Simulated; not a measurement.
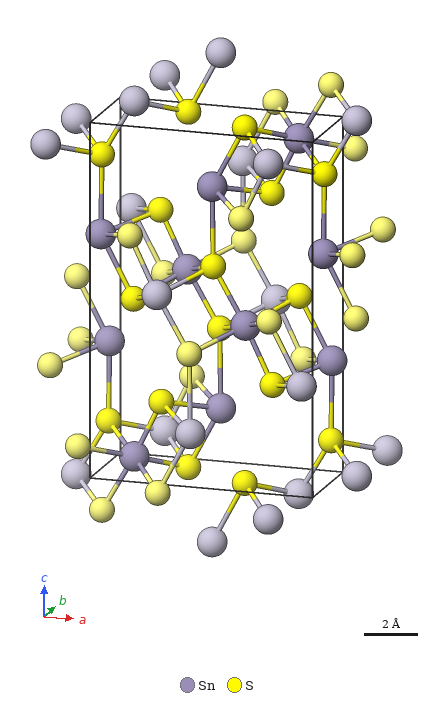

Fig. 1: The input geometry (ball-and-stick view of the cell of the calculation, seen slightly off an axis; neighbours outside the cell are drawn fainter).

## Sn2S3: field-gradient calculation

System: Sn2S3 (20 atoms in the cell).
Method: DFT, PBE, plane waves, PAW, no spin polarisation.

The structure derives from an entry of the Crystallography Open Database.

## The input
```yaml
crystal:
  lattice:
    - [8.878, 0.0, 0.0]
    - [0.0, 3.751, 0.0]
    - [0.0, 0.0, 14.02]
  atoms:
    - { symbol: Sn, position: [0.16494, 0.25, 0.05195] }
    - { symbol: Sn, position: [0.33506, 0.75, 0.55195] }
    - { symbol: Sn, position: [0.66494, 0.25, 0.44805] }
    - { symbol: Sn, position: [0.83506, 0.75, 0.94805] }
    - { symbol: Sn, position: [0.48509, 0.75, 0.16936] }
    - { symbol: Sn, position: [0.01491, 0.25, 0.66936] }
    - { symbol: Sn, position: [0.98509, 0.75, 0.33064] }
    - { symbol: Sn, position: [0.51491, 0.25, 0.83064] }
    - { symbol: S, position: [0.98047, 0.75, 0.1064] }
    - { symbol: S, position: [0.51953, 0.25, 0.6064] }
    - { symbol: S, position: [0.48047, 0.75, 0.3936] }
    - { symbol: S, position: [0.01953, 0.25, 0.8936] }
    - { symbol: S, position: [0.33879, 0.75, 0.99524] }
    - { symbol: S, position: [0.16121, 0.25, 0.49524] }
    - { symbol: S, position: [0.83879, 0.75, 0.50476] }
    - { symbol: S, position: [0.66121, 0.25, 0.00476] }
    - { symbol: S, position: [0.28631, 0.25, 0.21246] }
    - { symbol: S, position: [0.21369, 0.75, 0.71246] }
    - { symbol: S, position: [0.78631, 0.25, 0.28754] }
    - { symbol: S, position: [0.71369, 0.75, 0.78754] }
kpoints:
  mp_grid: { grid: [4, 8, 3] }
scf:
  occupations: { method: fermi_dirac, width: 0.05 }
hamiltonian:
  xc: pbe
  pseudopotentials: { kind: paw, frozen_core: stored }
output:
  forces: true
  stress: true
  populations: true
  efg: { quadrupole_moments_barn: { Sn: -0.132, S: -0.0694 } }
accuracy: low
```

Command:
```bash
dft run input.yaml --threads 1 --pin off --max-ram 3072MiB --backend cpu --events-out ev --progress --plain --runs-dir out
```

## Log
```
Sn: output.efg is read without spin–orbit coupling, which moves field gradients at and beside such atoms by some per cent and up to a factor of two; PAW files take it under magnetization.noncollinear and magnetization.spin_orbit
Engine: dft, x86_64-unknown-linux-gnu
Pseudopotentials: kind: paw
Pseudopotential: Sn, paw, valence charge 14, recommended cutoff 420 eV (normal), Sn.paw
Pseudopotential: S, paw, valence charge 6, recommended cutoff 420 eV (normal), S.paw
Functional definition: PBE
  parameter kappa = 0.804
  parameter beta = 0.06672455060314922
  exchange = pbe_x(kappa = kappa, mu = beta*pi^2/3)
  correlation = pbe_c(beta = beta)
Crystal: 20 atoms, lattice volume = 466.885 Å³
Basis set: ecut = 420 eV, 9143 PW (Γ), exchange–correlation on 120×54×192 points (8 copies of the dense FFT grid, shifted against one another)
Bands: 112, of which v1, the nominal top of the filled ones, is band 92 counted from 1 (91 counted from 0)
Symmetry: 8 space group operations
Space group: Pnma (ITA 62), of the structure as read, at distance tolerance 7.8e-5 Å
k-points: 30 of 96
Non-local potential: Sn, projectors of the file, l = 0: 2, l = 1: 2, l = 2: 2, l = 3: 2
Non-local potential: S, projectors of the file, l = 0: 2, l = 1: 2, l = 2: 2
PAW form: soft (Blöchl's): semilocal exchange-correlation on the pseudo side does not see the compensation charge
PAW one-centre angular grid: Sn, 590 points (default); XC on 64 Gauss nodes
PAW one-centre angular grid: S, 110 points (default); XC on 64 Gauss nodes
Initial density: superposition of atomic densities (neutral atoms: chi_scale 0, normalization atom), corrected by the library's trained network
Initial wavefunctions: pseudopotential atomic-orbital guess
Functional: x = pbe(κ = 0.804, μ = 0.2195149727645171), c = pbe(β = 0.06672455060314922)
SCF iter   1: F=—  HF=-59026.335426 eV  |F-HF|=—  |Δ(HF+E_count)|=         —  Δρ=2.21e-3  dr2=5.92e-2  ethr=1.77e-3  ⟨swp⟩=6.8  Hψ=14058  notcnv=0  defer=154
preconditioner: auto → Resta (q_TF=auto, 2.336 Å⁻¹)  ε∞=3.2  [insulator: Δε(μ)=0.803 eV  Ē_g=15.756 eV  σ=0.050 eV  W_gap=1.00  n_scr=110 (ndim 8)  ℏωp=23.3 eV  f_vac=0.007  D(μ)=0.00/eV (n_scr^D=0)  ε∞_Penn≈3.2]
SCF iter   2: F=—  HF=-59026.317100 eV  |F-HF|=—  |Δ(HF+E_count)|=   1.83e-2  Δρ=1.21e-3  dr2=1.43e-2  ethr=3.21e-5  ⟨swp⟩=2.1  Hψ=5183  notcnv=0  defer=242
SCF iter   3: F=—  HF=-59026.314441 eV  |F-HF|=—  |Δ(HF+E_count)|=   2.66e-3  Δρ=3.74e-4  dr2=9.10e-4  ethr=7.76e-6  ⟨swp⟩=2.8  Hψ=5752  notcnv=0  defer=242
SCF iter   4: F=—  HF=-59026.314165 eV  |F-HF|=—  |Δ(HF+E_count)|=   2.76e-4  Δρ=1.23e-4  dr2=9.32e-5  ethr=4.95e-7  ⟨swp⟩=2.0  Hψ=5818  notcnv=0  defer=242
SCF iter   5: F=—  HF=-59026.313887 eV  |F-HF|=—  |Δ(HF+E_count)|=   2.78e-4  Δρ=2.30e-5  dr2=4.95e-6  ethr=5.07e-8  ⟨swp⟩=2.0  Hψ=5229  notcnv=0  defer=252
SCF iter   6: F=—  HF=-59026.313888 eV  |F-HF|=—  |Δ(HF+E_count)|=   1.78e-6  Δρ=1.00e-5  dr2=5.64e-7  ethr=2.69e-9  ⟨swp⟩=2.0  Hψ=4270  notcnv=0  defer=252
SCF iter   7: F=-59026.313888 eV  HF=-59026.313888 eV  |F-HF|=1.90e-8  |Δ(HF+E_count)|=   1.65e-8  Δρ=1.97e-6  dr2=2.87e-8  ethr=5.43e-11  ⟨swp⟩=12.3  Hψ=17164  notcnv=0
SCF 1 converged in 7 iterations: F = -59026.313888 eV  dr2 = 2.87e-8
  greatest PAW one-centre occupation: 0.993 electrons in one spin orbital (limit 2), on the Sn atom at site 3 (counted from 0), in its partial waves of l = 2
SCF converged after 7 iterations
Free energy (F): -59026.313888 eV
Harris-Foulkes:  -59026.313888 eV  (|F-HF|=1.90e-8)
Internal energy: -59026.313746 eV  (E = F + TS)
E sigma→0 (E₀):  -59026.313817 eV
Entropy (-TS):   -0.000142 eV (-0.007 meV/atom)
Fermi energy:    8.006903 eV
--- Per-component energies (eV) ---
  E_band       = -883.752853
  E_kinetic    = 2775.197506
  E_local      = -10438.581339  (includes V_loc(G=0)·N_el)
  E_nonlocal   = 91.098088
  E_hartree    = 5710.886166
  E_xc         = -4222.870936
  E_vxc        = -1814.274251  (∫ρ·V_xc dr)
  E_paw        = -40306.349645  (= ΣΔE_a)
  E_vpaw       = -2918.970455  (= ΣTr[D̂ρ^β])
  E_aug_tail   = 0.000016  (compensation charges beyond the density's cutoff)
  E_ewald      = -12635.693603
  E_smearing   = -0.000142  (= −TS)
  E_closure    = 0.000000  (closes the sum)
  Σ components = -59026.313888   (vs F -59026.313888, Δ=0.00e0)
--- Forces (eV/Å), atoms counted from 1 ---
  atom   1  Sn    -0.05859182    -0.00000000    -0.04598912
  atom   2  Sn     0.05859182    -0.00000000    -0.04598912
  atom   3  Sn    -0.05859182    -0.00000000     0.04598912
  atom   4  Sn     0.05859182    -0.00000000     0.04598912
  atom   5  Sn     0.12122475    -0.00000000    -0.02408068
  atom   6  Sn    -0.12122475    -0.00000000    -0.02408068
  atom   7  Sn     0.12122475     0.00000000     0.02408068
  atom   8  Sn    -0.12122475     0.00000000     0.02408068
  atom   9  S     -0.08723126     0.00000000     0.27463380
  atom  10  S      0.08723126    -0.00000000     0.27463380
  atom  11  S     -0.08723126     0.00000000    -0.27463380
  atom  12  S      0.08723126     0.00000000    -0.27463380
  atom  13  S      0.22751571     0.00000000    -0.15987930
  atom  14  S     -0.22751571     0.00000000    -0.15987930
  atom  15  S      0.22751571     0.00000000     0.15987930
  atom  16  S     -0.22751571     0.00000000     0.15987930
  atom  17  S     -0.01792657     0.00000000     0.26539531
  atom  18  S      0.01792657    -0.00000000     0.26539531
  atom  19  S     -0.01792657     0.00000000    -0.26539531
  atom  20  S      0.01792657    -0.00000000    -0.26539531
  max |Σ_I F_I| component: 1.08e-16 eV/Å
--- Stress (GPa, compression-positive) ---
        3.206420       0.000000       0.000000
        0.000000       3.375843       0.000000
        0.000000       0.000000       3.084928
  P = ⅓ Tr σ = 3.2224 GPa (32.224 kbar)
--- PAW observables at the nuclei: V_zz in 10²¹ V/m², potentials from the cell's mean, atoms counted from 1 ---
  atom   1  Sn V_zz =    -3.501361   η = 0.6278   by run symmetry: allowed   C_q = +11.1755 MHz
            electrostatic potential = -8170.061722 V   contact ρ = none
  atom   2  Sn V_zz =    -3.501361   η = 0.6278   by run symmetry: allowed   C_q = +11.1755 MHz
            electrostatic potential = -8170.061722 V   contact ρ = none
  atom   3  Sn V_zz =    -3.501361   η = 0.6278   by run symmetry: allowed   C_q = +11.1755 MHz
            electrostatic potential = -8170.061722 V   contact ρ = none
  atom   4  Sn V_zz =    -3.501361   η = 0.6278   by run symmetry: allowed   C_q = +11.1755 MHz
            electrostatic potential = -8170.061722 V   contact ρ = none
  atom   5  Sn V_zz =   -11.955316   η = 0.7345   by run symmetry: allowed   C_q = +38.1583 MHz
            electrostatic potential = -8170.784093 V   contact ρ = none
  atom   6  Sn V_zz =   -11.955316   η = 0.7345   by run symmetry: allowed   C_q = +38.1583 MHz
            electrostatic potential = -8170.784093 V   contact ρ = none
  atom   7  Sn V_zz =   -11.955316   η = 0.7345   by run symmetry: allowed   C_q = +38.1583 MHz
            electrostatic potential = -8170.784093 V   contact ρ = none
  atom   8  Sn V_zz =   -11.955316   η = 0.7345   by run symmetry: allowed   C_q = +38.1583 MHz
            electrostatic potential = -8170.784093 V   contact ρ = none
  atom   9  S  V_zz =    -4.271549   η = 0.3371   by run symmetry: allowed   C_q = +7.1680 MHz
            electrostatic potential = -1634.507047 V   contact ρ = none
  atom  10  S  V_zz =    -4.271549   η = 0.3371   by run symmetry: allowed   C_q = +7.1680 MHz
            electrostatic potential = -1634.507047 V   contact ρ = none
  atom  11  S  V_zz =    -4.271549   η = 0.3371   by run symmetry: allowed   C_q = +7.1680 MHz
            electrostatic potential = -1634.507047 V   contact ρ = none
  atom  12  S  V_zz =    -4.271549   η = 0.3371   by run symmetry: allowed   C_q = +7.1680 MHz
            electrostatic potential = -1634.507047 V   contact ρ = none
  atom  13  S  V_zz =    +5.387441   η = 0.9702   by run symmetry: allowed   C_q = -9.0406 MHz
            electrostatic potential = -1634.666200 V   contact ρ = none
  atom  14  S  V_zz =    +5.387441   η = 0.9702   by run symmetry: allowed   C_q = -9.0406 MHz
            electrostatic potential = -1634.666200 V   contact ρ = none
  atom  15  S  V_zz =    +5.387441   η = 0.9702   by run symmetry: allowed   C_q = -9.0406 MHz
            electrostatic potential = -1634.666200 V   contact ρ = none
  atom  16  S  V_zz =    +5.387441   η = 0.9702   by run symmetry: allowed   C_q = -9.0406 MHz
            electrostatic potential = -1634.666200 V   contact ρ = none
  atom  17  S  V_zz =    +5.237985   η = 0.2253   by run symmetry: allowed   C_q = -8.7898 MHz
            electrostatic potential = -1634.773904 V   contact ρ = none
  atom  18  S  V_zz =    +5.237985   η = 0.2253   by run symmetry: allowed   C_q = -8.7898 MHz
            electrostatic potential = -1634.773904 V   contact ρ = none
  atom  19  S  V_zz =    +5.237985   η = 0.2253   by run symmetry: allowed   C_q = -8.7898 MHz
            electrostatic potential = -1634.773904 V   contact ρ = none
  atom  20  S  V_zz =    +5.237985   η = 0.2253   by run symmetry: allowed   C_q = -8.7898 MHz
            electrostatic potential = -1634.773904 V   contact ρ = none
--- Band table (eV; the first three rows and the last of 30) ---
  k-point 0: bands = ["-14.2185", "-14.2185", "-14.1840", "-14.1839", "-14.1570", "-14.1570", "-14.1453", "-14.1452", "-14.1307", "-14.1307", "-14.1213", "-14.1213", "-14.1058", "-14.1057", "-14.0848", "-14.0847", "-14.0847", "-14.0847", "-14.0707", "-14.0706", "-13.3778", "-13.3776", "-13.3770", "-13.3767", "-13.3365", "-13.3364", "-13.3360", "-13.3358", "-13.3029", "-13.3015", "-13.3011", "-13.2997", "-13.2959", "-13.2958", "-13.2952", "-13.2951", "-13.2824", "-13.2816", "-13.2816", "-13.2808", "-6.7914", "-6.6496", "-5.9367", "-5.7722", "-5.4541", "-5.2664", "-4.9845", "-4.8644", "-4.7387", "-4.6483", "-4.4806", "-4.2491", "0.3413", "0.4412", "0.4663", "0.7146", "0.9265", "1.4795", "1.4916", "2.5557", "2.7765", "2.9595", "3.5341", "3.5594", "4.0755", "4.1197", "4.2393", "4.2567", "4.7875", "4.9989", "5.0626", "5.1534", "5.2600", "5.5751", "5.5969", "5.7315", "5.8164", "5.9084", "5.9316", "5.9372", "6.0394", "6.0682", "6.1434", "6.1647", "6.1940", "6.3203", "6.3644", "6.4245", "6.4971", "6.9230", "7.6144", "7.6672", "8.5917", "8.7404", "8.7861", "9.0861", "10.1667", "10.2873", "10.3741", "10.4421", "10.8028", "10.9668", "11.2335", "11.3820", "11.4204", "11.4855", "11.5623", "11.7714", "11.8953", "11.9583", "11.9951", "12.3473"]
  k-point 1: bands = ["-14.2185", "-14.2185", "-14.1840", "-14.1839", "-14.1570", "-14.1570", "-14.1453", "-14.1453", "-14.1307", "-14.1307", "-14.1213", "-14.1213", "-14.1058", "-14.1057", "-14.0847", "-14.0847", "-14.0847", "-14.0847", "-14.0707", "-14.0706", "-13.3777", "-13.3777", "-13.3769", "-13.3768", "-13.3365", "-13.3364", "-13.3359", "-13.3359", "-13.3027", "-13.3021", "-13.3005", "-13.2999", "-13.2958", "-13.2958", "-13.2952", "-13.2951", "-13.2823", "-13.2820", "-13.2812", "-13.2809", "-6.7618", "-6.6923", "-5.8792", "-5.7980", "-5.4252", "-5.3327", "-4.9795", "-4.9422", "-4.6359", "-4.6297", "-4.4458", "-4.3149", "0.3550", "0.4177", "0.5260", "0.6645", "0.9909", "1.1813", "1.9060", "2.4368", "2.6746", "2.7362", "3.5981", "3.7426", "4.1458", "4.2049", "4.2649", "4.4332", "4.6447", "4.8404", "5.0445", "5.1094", "5.1213", "5.3736", "5.7539", "5.7577", "5.8427", "5.9053", "5.9347", "6.0588", "6.1032", "6.1092", "6.1831", "6.2646", "6.2752", "6.2863", "6.3821", "6.4098", "6.4358", "6.7767", "7.6507", "7.6566", "8.3947", "8.4759", "8.9930", "9.1142", "10.1939", "10.2199", "10.3964", "10.5489", "10.8975", "10.9916", "11.1359", "11.2471", "11.5024", "11.7090", "11.7698", "11.7939", "11.8552", "11.8568", "12.0938", "12.2857"]
  k-point 2: bands = ["-14.2120", "-14.2120", "-14.1815", "-14.1815", "-14.1647", "-14.1646", "-14.1520", "-14.1520", "-14.1254", "-14.1254", "-14.1167", "-14.1167", "-14.1052", "-14.1052", "-14.0899", "-14.0899", "-14.0819", "-14.0819", "-14.0733", "-14.0733", "-13.3711", "-13.3710", "-13.3703", "-13.3700", "-13.3395", "-13.3393", "-13.3388", "-13.3387", "-13.3023", "-13.3013", "-13.3009", "-13.3002", "-13.2998", "-13.2996", "-13.2994", "-13.2988", "-13.2806", "-13.2799", "-13.2798", "-13.2791", "-6.6702", "-6.5319", "-5.8311", "-5.6674", "-5.3545", "-5.1734", "-4.9003", "-4.8031", "-4.6775", "-4.5910", "-4.4402", "-4.2426", "0.2824", "0.3486", "0.4443", "0.8048", "0.9071", "1.4662", "1.4751", "2.4948", "2.7950", "2.9954", "3.4877", "3.5627", "3.8082", "3.9213", "3.9332", "4.0686", "4.3327", "4.4213", "4.6971", "4.7142", "4.7151", "5.2967", "5.4142", "5.4446", "5.5219", "5.5762", "5.6071", "5.7071", "5.9840", "6.0166", "6.1089", "6.2147", "6.2370", "6.3961", "6.4939", "6.5664", "6.7333", "6.9688", "7.4710", "7.5178", "8.8764", "8.9847", "9.2505", "9.5205", "10.3074", "10.3992", "10.4491", "10.5586", "10.9603", "11.1076", "11.1981", "11.4645", "11.4934", "11.6555", "11.6929", "12.0151", "12.1181", "12.1352", "12.1594", "12.3808"]
  k-point 29: bands = ["-14.2191", "-14.2191", "-14.2191", "-14.2191", "-14.1621", "-14.1621", "-14.1621", "-14.1621", "-14.1085", "-14.1085", "-14.1085", "-14.1085", "-14.0825", "-14.0825", "-14.0825", "-14.0825", "-14.0782", "-14.0782", "-14.0782", "-14.0782", "-13.3589", "-13.3589", "-13.3589", "-13.3589", "-13.3341", "-13.3341", "-13.3341", "-13.3341", "-13.3253", "-13.3253", "-13.3253", "-13.3253", "-13.2972", "-13.2972", "-13.2972", "-13.2972", "-13.2638", "-13.2638", "-13.2638", "-13.2638", "-5.1431", "-5.1431", "-5.1431", "-5.1431", "-4.6727", "-4.6727", "-4.6727", "-4.6727", "-4.3724", "-4.3724", "-4.3724", "-4.3724", "-0.1520", "-0.1520", "-0.1520", "-0.1520", "1.0058", "1.0058", "1.0058", "1.0058", "2.5880", "2.5880", "2.5880", "2.5880", "3.0781", "3.0781", "3.0781", "3.0781", "3.9082", "3.9082", "3.9082", "3.9082", "4.6094", "4.6094", "4.6094", "4.6094", "5.0736", "5.0736", "5.0736", "5.0736", "5.8983", "5.8983", "5.8983", "5.8983", "6.1845", "6.1845", "6.1845", "6.1845", "6.4387", "6.4387", "6.4387", "6.4387", "8.8413", "8.8413", "8.8413", "8.8413", "10.1292", "10.1292", "10.1292", "10.1292", "11.0712", "11.0712", "11.0712", "11.0712", "11.9748", "11.9748", "11.9748", "11.9748", "12.4385", "12.4385", "12.4385", "12.4385"]
--- Löwdin populations: 20 sites ---
  site symbol       q [e]
     0     Sn     13.1932
     1     Sn     13.1932
     2     Sn     13.1932
     3     Sn     13.1932
     4     Sn     13.5458
     5     Sn     13.5458
     6     Sn     13.5458
     7     Sn     13.5458
     8      S      6.3357
     9      S      6.3357
    10      S      6.3357
    11      S      6.3357
    12      S      6.3666
    13      S      6.3666
    14      S      6.3666
    15      S      6.3666
    16      S      6.3421
    17      S      6.3421
    18      S      6.3421
    19      S      6.3421
  spilling = 0.004709 (of n_electrons = 184.000000)
```

## Key numbers

| quantity | value |
| --- | --- |
| outcome | converged |
| space group (tolerance 0.01 Å) | Pnma (62) |
| electrons treated | 184 |
| free energy | −59026.3139 eV |
| Fermi energy | 8.007 eV |
| pressure | 3.22 GPa |
| field gradient V_zz (10²¹ V/m²) | Sn −3.50, Sn −3.50, Sn −3.50, Sn −3.50, Sn −11.96, Sn −11.96, Sn −11.96, Sn −11.96 (the first 8 of 20 sites) |
| largest force (length of the vector), held atoms and coordinates included | 0.288 eV/Å |
| hardware | 1 thread of Intel Xeon @ 2.50GHz (Skylake/Cascade Lake), 64 GiB of memory available, shared host |
| wall time | 2.2 min |
| peak memory | 1.4 GiB |

## Notes

Settings chosen away from the usual ones: accuracy = "low". These settings are looser than, or depart from, a standard set-up, so the numbers are not reference values for this system. The program warns: the field gradients leave out spin–orbit coupling. The input asks for low accuracy.
